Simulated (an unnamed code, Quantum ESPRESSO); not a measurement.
## C sheet: optical absorption

A sheet has no bulk dielectric constant, so the results for C are given per area. The cell is first relaxed with the unnamed code.

Calculated with Quantum ESPRESSO 7.5; DFT, PBE, plane waves with norm-conserving potentials (PseudoDojo), scalar-relativistic, independent-particle optical response without local fields and without the non-local commutator.

**1. Set-up**

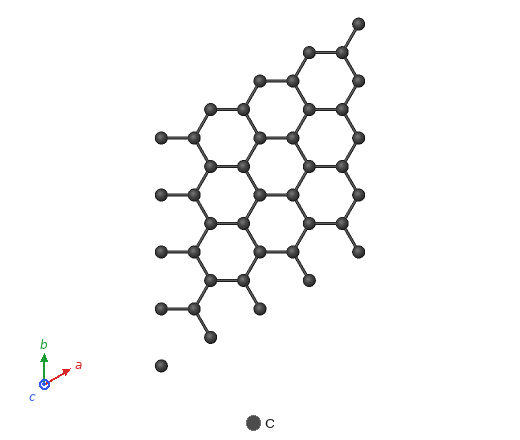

The starting structure, seen from above (carbon dark grey). 4×4×1 cells are drawn. Bonds to atoms that aren't drawn are left out. Some periodic images of atoms are drawn too.

The cell holds 2 atoms: 2 C. Its edges and angles: a = 2.470 Å, b = 2.470 Å, c = 23.868 Å, α = 90.0°, β = 90.0°, γ = 60.0°. It derives from C. One layer cut from layered C. Vacuum lies along c. The height across the vacuum is the one that the program set for its solve, not the one typed.

**2. Relaxation**

Spectra hang on bond lengths, so the cell is first brought to its minimum.

This step: DFT, PBE, plane-wave PAW, default files, scalar-relativistic, relaxation (unnamed code).

input.yaml

```yaml
crystal:
  lattice:
    - [2.4700000015, 0.0, 0.0]
    - [1.2350000008, 2.1390827487, 0.0]
    - [0.0, 0.0, 16.03395]
  atoms:
    - { symbol: C, position: [0.0, 0.0, 0.49894131] }
    - { symbol: C, position: [0.6666666667, 0.6666666667, 0.50105869] }
  periodic: [true, true, false]
kpoints:
  mp_grid: { grid: [10, 10, 1] }
scf:
  occupations: { method: fermi_dirac, width: 0.05 }
hamiltonian:
  xc: pbe
output:
  forces: true
  stress: true
relax:
  f_tol: 0.02
  max_steps: 50
  cell: {}
```

On the command line:

```bash
dft run input.yaml --threads 4 --pin off --max-ram 8192MiB --backend cpu --events-out ev --progress --plain --runs-dir out
```

Numbers of over 12 decimals in the logs are rounded to 6 here.

Log:

```text
Warning: crystal.periodic: the lattice vector that does not repeat stood 0.000° off the slab's normal, 16.034 Å along it as the deck builds it. The run solves the slab on a vector along the normal, 23.868 Å long, with every atom where it was (on the deck's vector they left 16.00 Å outside them, and the widest stretch free of ions among them is 0.03 Å). A fractional position that the run reports is one of the run's ce [...]
crystal.periodic: the lattice vector that does not repeat stood 0.000° off the slab's normal, 16.034 Å along it as the deck builds it. The run solves the slab on a vector along the normal, 23.868 Å long, with every atom where it was (on the deck's vector they left 16.00 Å outside them, and the widest stretch free of ions among them is 0.03 Å). A fractional position that the run reports is one of the run's cell, which [...]
Engine: dft, aarch64-unknown-linux-gnu
Pseudopotentials: kind: paw
Pseudopotential: C, paw, valence charge 4, recommended cutoff 420 eV (normal), C.paw
Functional definition: PBE
  parameter kappa = 0.804
  parameter beta = 0.066725
  exchange = pbe_x(kappa = kappa, mu = beta*pi^2/3)
  correlation = pbe_c(beta = beta)
Crystal: 2 atoms, lattice volume = 126.107 Å³
Basis set: ecut = 420 eV, 2365 PW (Γ), exchange–correlation on 36×36×320 points (8 copies of the dense FFT grid, shifted against one another)
Bands: 8, of which v1, the nominal top of the filled ones, is band 4 counted from 1 (3 counted from 0)
Symmetry: 12 space group operations
Space group: P-3m1 (ITA 164), of the structure as read, at distance tolerance 5.0e-5 Å
k-points: 14 of 100
Non-local potential: C, projectors of the file, l = 0: 2, l = 1: 2, l = 2: 1
PAW form: soft (Blöchl's): semilocal exchange-correlation on the pseudo side does not see the compensation charge
PAW one-centre angular grid: C, 110 points (default); XC on 64 Gauss nodes
Initial density: superposition of atomic densities (neutral atoms: chi_scale 0, normalization atom), corrected by the library's trained network
Initial wavefunctions: pseudopotential atomic-orbital guess
Functional: x = pbe(κ = 0.804, μ = 0.219515), c = pbe(β = 0.066725)
SCF iter   1: F=—  HF=-501.880021 eV  |F-HF|=—  |Δ(HF+E_count)|=         —  Δρ=1.61e-3  dr2=2.84e-3  ethr=1.77e-3  ⟨swp⟩=8.2  Hψ=1091  notcnv=0
preconditioner: auto → none  [insulator: Δε(μ)=2.021 eV  Ē_g=16.243 eV  σ=0.050 eV  W_gap=1.00  n_scr=12 (ndim 8)  ℏωp=9.4 eV  f_vac=0.814  D(μ)=0.00/eV (n_scr^D=0)  ε∞_Penn≈1.3]
SCF iter   2: F=—  HF=-501.879536 eV  |F-HF|=—  |Δ(HF+E_count)|=   4.85e-4  Δρ=7.46e-4  dr2=3.49e-4  ethr=3.55e-5  ⟨swp⟩=2.9  Hψ=350  notcnv=0
SCF iter   3: F=—  HF=-501.879712 eV  |F-HF|=—  |Δ(HF+E_count)|=   1.76e-4  Δρ=1.44e-4  dr2=8.80e-6  ethr=4.36e-6  ⟨swp⟩=3.9  Hψ=265  notcnv=0
SCF iter   4: F=—  HF=-501.879812 eV  |F-HF|=—  |Δ(HF+E_count)|=   1.00e-4  Δρ=2.56e-5  dr2=6.23e-7  ethr=1.10e-7  ⟨swp⟩=3.6  Hψ=284  notcnv=0
iter 5 did not close the SCF: its close was put off for the readings that it lacked (scf_convergence_deferred on its scf_iter line)
SCF iter   5: F=-501.879815 eV  HF=-501.879815 eV  |F-HF|=2.59e-8  |Δ(HF+E_count)|=   3.04e-6  Δρ=4.07e-6  dr2=1.38e-8  ethr=7.79e-9  ⟨swp⟩=3.4  Hψ=261  notcnv=0
SCF iter   6: F=-501.879815 eV  HF=-501.879815 eV  |F-HF|=6.01e-11  |Δ(HF+E_count)|=   2.85e-8  Δρ=2.72e-7  dr2=5.96e-11  ethr=1.72e-10  ⟨swp⟩=3.2  Hψ=488  notcnv=0
SCF 1 converged in 6 iterations: F = -501.879815 eV  dr2 = 5.96e-11
  greatest PAW one-centre occupation: 0.671 electrons in one spin orbital (limit 2), on the C atom at site 1 (counted from 0), in its partial waves of l = 0
relax step   1: F+E_penalty+E_count = -501.87981515 eV  Δ(F+E_penalty+E_count) = +0.000e0 eV  max|allowed force component| = 5.715e-1 eV/Å  Δτ_max = 0.0000 Å  P = -0.615 N/m  Ω = 126.107 Å³  fix = [c, alpha, beta]  reactions: c -0.000 N/m  (6 SCF iters, dr2 threshold 1.00e-7 eV, accepted)
Crystal: 2 atoms, lattice volume = 126.014 Å³
Initial density: handed on by an earlier stage of this run
Initial wavefunctions: those handed on with the density
iter 1 solved again at ethr=1.96e-5 eV; its pass at ethr=3.10e-3 eV (dr2=1.57e-3 eV) is discarded
SCF iter   1: F=—  HF=-501.888800 eV  |F-HF|=—  |Δ(HF+E_count)|=         —  Δρ=2.07e-3  dr2=1.56e-3  ethr=1.96e-5  ⟨swp⟩=3.0  Hψ=1034  notcnv=0
preconditioner: auto → none  [insulator: Δε(μ)=2.028 eV  Ē_g=16.216 eV  σ=0.050 eV  W_gap=1.00  n_scr=12 (ndim 8)  ℏωp=9.4 eV  f_vac=0.822  D(μ)=0.00/eV (n_scr^D=0)  ε∞_Penn≈1.3]
SCF iter   2: F=—  HF=-501.888594 eV  |F-HF|=—  |Δ(HF+E_count)|=   2.06e-4  Δρ=9.02e-4  dr2=2.48e-4  ethr=1.95e-5  ⟨swp⟩=1.6  Hψ=122  notcnv=0
SCF iter   3: F=—  HF=-501.888645 eV  |F-HF|=—  |Δ(HF+E_count)|=   5.15e-5  Δρ=1.09e-4  dr2=6.82e-6  ethr=3.10e-6  ⟨swp⟩=2.6  Hψ=173  notcnv=0
SCF iter   4: F=—  HF=-501.888649 eV  |F-HF|=—  |Δ(HF+E_count)|=   4.10e-6  Δρ=6.21e-5  dr2=3.00e-6  ethr=8.53e-8  ⟨swp⟩=3.3  Hψ=200  notcnv=0
SCF iter   5: F=—  HF=-501.888648 eV  |F-HF|=—  |Δ(HF+E_count)|=   1.01e-6  Δρ=2.86e-5  dr2=6.15e-7  ethr=3.75e-8  ⟨swp⟩=2.1  Hψ=142  notcnv=0
SCF iter   6: F=-501.888648 eV  HF=-501.888648 eV  |F-HF|=5.90e-9  |Δ(HF+E_count)|=   2.17e-7  Δρ=3.98e-6  dr2=1.14e-8  ethr=2.50e-9  ⟨swp⟩=5.9  Hψ=411  notcnv=0
SCF 2 converged in 6 iterations: F = -501.888648 eV  dr2 = 1.14e-8
relax step   2: F+E_penalty+E_count = -501.88864802 eV  Δ(F+E_penalty+E_count) = -8.833e-3 eV  max|allowed force component| = 1.869e-1 eV/Å  Δτ_max = 0.0225 Å  P = -0.460 N/m  Ω = 126.014 Å³  energy of the carried Pulay correction = +4.173e-5 eV  fix = [c, alpha, beta]  reactions: c -0.000 N/m  (6 SCF iters, dr2 threshold 2.00e-7 eV, accepted)
Crystal: 2 atoms, lattice volume = 125.543 Å³
iter 1 solved again at ethr=5.93e-6 eV; its pass at ethr=3.10e-3 eV (dr2=4.74e-4 eV) is discarded
SCF iter   1: F=—  HF=-501.890122 eV  |F-HF|=—  |Δ(HF+E_count)|=         —  Δρ=6.92e-4  dr2=3.95e-4  ethr=5.93e-6  ⟨swp⟩=3.2  Hψ=881  notcnv=0
preconditioner: auto → none  [insulator: Δε(μ)=2.038 eV  Ē_g=16.272 eV  σ=0.050 eV  W_gap=1.00  n_scr=12 (ndim 8)  ℏωp=9.4 eV  f_vac=0.822  D(μ)=0.00/eV (n_scr^D=0)  ε∞_Penn≈1.3]
SCF iter   2: F=—  HF=-501.889988 eV  |F-HF|=—  |Δ(HF+E_count)|=   1.35e-4  Δρ=2.58e-4  dr2=3.15e-5  ethr=4.94e-6  ⟨swp⟩=2.9  Hψ=176  notcnv=0
SCF iter   3: F=—  HF=-501.889983 eV  |F-HF|=—  |Δ(HF+E_count)|=   4.08e-6  Δρ=5.26e-5  dr2=7.32e-7  ethr=3.94e-7  ⟨swp⟩=2.9  Hψ=189  notcnv=0
SCF iter   4: F=-501.889984 eV  HF=-501.889984 eV  |F-HF|=1.33e-9  |Δ(HF+E_count)|=   6.32e-7  Δρ=5.31e-6  dr2=1.42e-8  ethr=2.50e-9  ⟨swp⟩=6.1  Hψ=433  notcnv=0
SCF 3 converged in 4 iterations: F = -501.889984 eV  dr2 = 1.42e-8
  greatest PAW one-centre occupation: 0.673 electrons in one spin orbital (limit 2), on the C atom at site 1 (counted from 0), in its partial waves of l = 0
relax step   3: F+E_penalty+E_count = -501.88998410 eV  Δ(F+E_penalty+E_count) = -1.336e-3 eV  max|allowed force component| = 2.425e-3 eV/Å  Δτ_max = 0.0056 Å  P = +0.325 N/m  Ω = 125.543 Å³  energy of the carried Pulay correction = +2.543e-4 eV  fix = [c, alpha, beta]  reactions: c +0.000 N/m  (4 SCF iters, dr2 threshold 2.00e-7 eV, accepted)
[...]
relax step   4: F+E_penalty+E_count = -501.88997564 eV  Δ(F+E_penalty+E_count) = +8.461e-6 eV  max|allowed force component| = 1.192e-4 eV/Å  Δτ_max = 0.0001 Å  P = -0.012 N/m  Ω = 125.744 Å³  energy of the carried Pulay correction = +1.637e-4 eV  fix = [c, alpha, beta]  reactions: c -0.000 N/m  (3 SCF iters, dr2 threshold 2.00e-7 eV, accepted)
Initial wavefunctions: pseudopotential atomic-orbital guess (no wavefunctions were taken with the density)
iter 1 solved again at ethr=2.71e-7 eV; its pass at ethr=3.10e-3 eV (dr2=2.17e-5 eV) is discarded
SCF iter   1: F=—  HF=-501.889829 eV  |F-HF|=—  |Δ(HF+E_count)|=         —  Δρ=1.19e-5  dr2=5.40e-8  ethr=2.71e-7  ⟨swp⟩=4.8  Hψ=1568  notcnv=0
preconditioner: auto → none  [insulator: Δε(μ)=2.034 eV  Ē_g=16.228 eV  σ=0.050 eV  W_gap=1.00  n_scr=12 (ndim 8)  ℏωp=9.4 eV  f_vac=0.822  D(μ)=0.00/eV (n_scr^D=0)  ε∞_Penn≈1.3]
SCF iter   2: F=—  HF=-501.889828 eV  |F-HF|=—  |Δ(HF+E_count)|=   3.44e-7  Δρ=5.86e-6  dr2=1.27e-8  ethr=6.75e-10  ⟨swp⟩=2.7  Hψ=183  notcnv=0
SCF iter   3: F=—  HF=-501.889828 eV  |F-HF|=—  |Δ(HF+E_count)|=   1.44e-8  Δρ=2.79e-7  dr2=2.98e-11  ethr=1.59e-10  ⟨swp⟩=2.2  Hψ=173  notcnv=0
SCF iter   4: F=-501.889828 eV  HF=-501.889828 eV  |F-HF|=5.68e-12  |Δ(HF+E_count)|=  2.51e-11  Δρ=5.38e-8  dr2=1.12e-12  ethr=1.00e-12  ⟨swp⟩=8.7  Hψ=575  notcnv=0
SCF 5 converged in 4 iterations: F = -501.889828 eV  dr2 = 1.12e-12
relax step   5: F+E_penalty+E_count = -501.88982846 eV  Δ(F+E_penalty+E_count) = +1.472e-4 eV  max|allowed force component| = 1.217e-4 eV/Å  Δτ_max = 0.0000 Å  P = -0.017 N/m  Ω = 125.744 Å³  fix = [c, alpha, beta]  reactions: c -0.000 N/m  stress off target by 1.71e-2 N/m on what of the cell is left free  SCF on the basis re-selected at this cell (its energy is not comparable with the rows above)  (4 SCF iters)
basis re-selected at this cell: Δ(F+E_penalty+E_count) = +1.472e-4 eV, ΔP = -0.006 N/m vs the last step (what re-selecting the basis moved, of the pressure what is left beyond the Pulay correction that the steps carried, after the strain that the cell walked since its last selection, with what the two solves' SCF thresholds leave and, on support functions, any second-order correction that the steps lacked; it is no m [...]
SCF converged after 4 iterations
Free energy (F): -501.889828 eV
Harris-Foulkes:  -501.889828 eV  (|F-HF|=5.68e-12)
Internal energy: -501.889828 eV  (E = F + TS)
E sigma→0 (E₀):  -501.889828 eV
Fermi energy:    -4.253787 eV
--- Per-component energies (eV) ---
  E_band       = -107.165241
  E_kinetic    = 181.597609
  E_local      = -6158.971922  (includes V_loc(G=0)·N_el)
  E_nonlocal   = 54.567289
  E_hartree    = 2973.984466
  E_xc         = -95.914528
  E_vxc        = -118.733158  (∫ρ·V_xc dr)
  E_paw        = -198.677168  (= ΣΔE_a)
  E_vpaw       = -13.594023  (= ΣTr[D̂ρ^β])
  E_aug_tail   = 0.000015  (compensation charges beyond the density's cutoff)
  E_ewald      = 2741.524411
  E_smearing   = -0.000000  (= −TS)
  E_closure    = 0.000000  (closes the sum)
  Σ components = -501.889828   (vs F -501.889828, Δ=0.00e0)
--- Forces (eV/Å), atoms counted from 1 ---
  atom   1  C      0.00000000     0.00000000    -0.00012174
  atom   2  C      0.00000000     0.00000000     0.00012174
  max |Σ_I F_I| component: 2.04e-16 eV/Å
--- 2D stress c σ (N/m, compression-positive) ---
       -0.017082       0.000000       0.000000
        0.000000      -0.017082       0.000000
        0.000000       0.000000      -0.000000
  P = ½ c Tr σ = -0.0171 N/m
--- Relaxed structure (4 steps of the walk, 4 accepted, 1 SCFs on fresh bases) ---
  F+E_penalty+E_count = -501.88982846 eV   max|allowed force component| = 1.217e-4 eV/Å   (the final SCF, on the basis selected at the relaxed cell)
  cell:  # Å, volume = 125.7437 Å³
    - [2.466441, -2.88259947037871e-11, 0]
    - [1.233221, 2.136001, 0]
    - [0, 0, 23.867900]
  atoms:
    - { symbol: C, position: [-9.527120430416927e-18, -4.278984573968418e-17, 0.335890] }
    - { symbol: C, position: [0.666667, 0.666667, 0.335889] }
```

It took 1.4 s on 4 threads of Arm Neoverse V2, shared host; peak memory 0.33 GiB; 4.1 s of CPU time.

With the open boundary the program solves in a cell lengthened to 23.9 Å along the normal; volumes below are of that cell.

Step by step:

```tsv
step	energy less that of the first step (eV)	largest force component (eV/Å)	volume (Å³)
1	0.0000	0.5715	126.11
2	-0.0088	0.1869	126.01
3	-0.0102	0.0024	125.54
4	-0.0102	0.0001	125.74
5*	-0.0100	0.0001	125.74
```

Relaxation steps marked * repeat the geometry before them on a plane-wave basis chosen anew for their cell, so energy and pressure can jump there.

The run keeps the 12 symmetry operations that it works with, so distortions that break them were not tested.

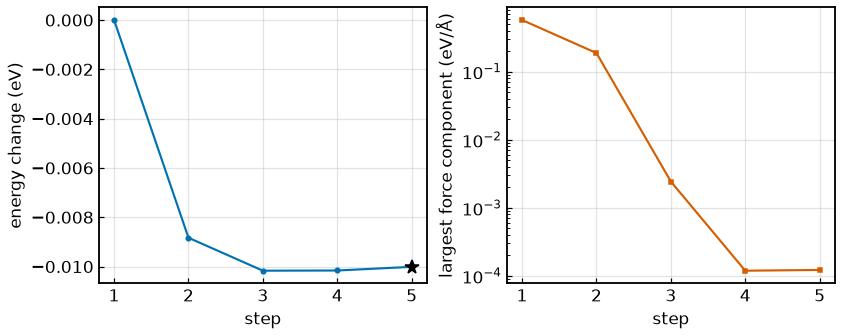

Energy and largest force along the relaxation. Stars mark steps on a basis chosen anew.

```tsv
cell as run	before	after	change
a (Å)	2.470	2.466	-0.1 %
b (Å)	2.470	2.466	-0.1 %
```

The atoms that moved most (Å, along periodic axes as changes of fractional coordinates times the final cell, across vacuum about the mean position):

```tsv
atom	dx	dy	dz	length
C1	0.000	0.000	0.017	0.017
C2	0.000	0.000	-0.017	0.017
```

Final coordinates:

```xyz
2
Lattice="2.4664 0.0000 0.0000 1.2332 2.1360 0.0000 0.0000 0.0000 23.8679" Properties=species:S:1:pos:R:3
C     0.0000    0.0000    8.0170
C     2.4664    1.4240    8.0170
```

The relaxation ends with a largest force component of 1.2e-4 eV/Å.

(Part 1 of 3 ends here.)

[Machine, clock, banner and «Message from routine» lines are left out of the logs.]

[Logs are printed without paths, hosts, clocks, repeated set-up lines and the standing remarks that a program may print on its own settings, such as how far it seeks lower states.]

[Hosts, paths, dates, database ids (printed as entryN), source tags and the programs' standing remarks are cut or masked in the printed files.]
